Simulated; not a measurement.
# Where the states of Al₂Pt lie

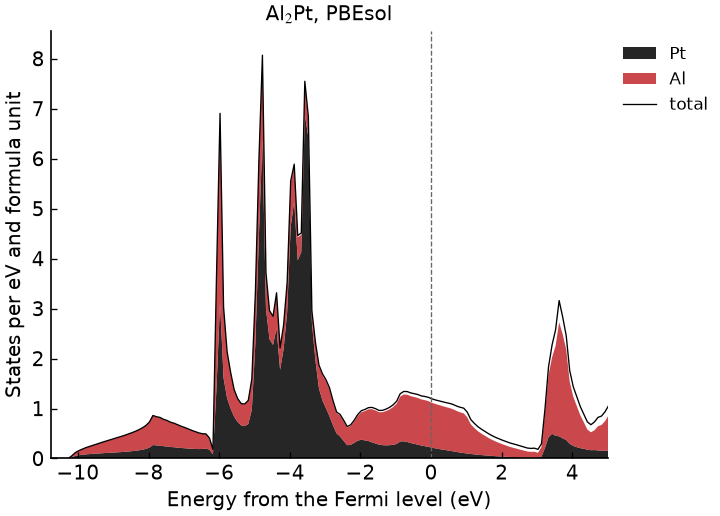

Al₂Pt, cubic, space group Fm3̄m (No. 225), with a = 5.910 Å. Calculated with the PBEsol functional (a plane-wave cutoff of 420 eV and 12 × 12 × 12 k-points); the density of states was taken on 18 × 18 × 18 k-points. Zero is the Fermi level. Much of the empty weight without a curve is what the projection leaves unassigned; the run counts them as Pt 6p, though other empty shells have a part in them.

At the Fermi level the density of states is 1.2 states per eV and formula unit, mainly Al 3p (67 %) with Pt 5d (16 %). From the Fermi level filled states run without a break down to −10.2 eV; the lowest 1 eV of this range is a mix of Al 3s (42 %), Pt 6s (35 %) and Al 3p (22 %). Between −10.2 and −0.1 eV lie 9.1 filled Pt 5d states per atom, on average at −4.1 eV. The highest peak of filled states in the plot, at about −4.8 eV, is mainly Pt 5d (75 %) with Al 3p (21 %).

The run has no spin–orbit coupling, which matters for Pt.

Run time: 11 s on 2 threads of AMD EPYC 7R43 (Zen 3), shared host (SCF, bands and DOS, PBEsol, Al2Pt, 3 atoms, k-mesh 12×12×12, cutoff 420 eV, dense mesh 18×18×18).
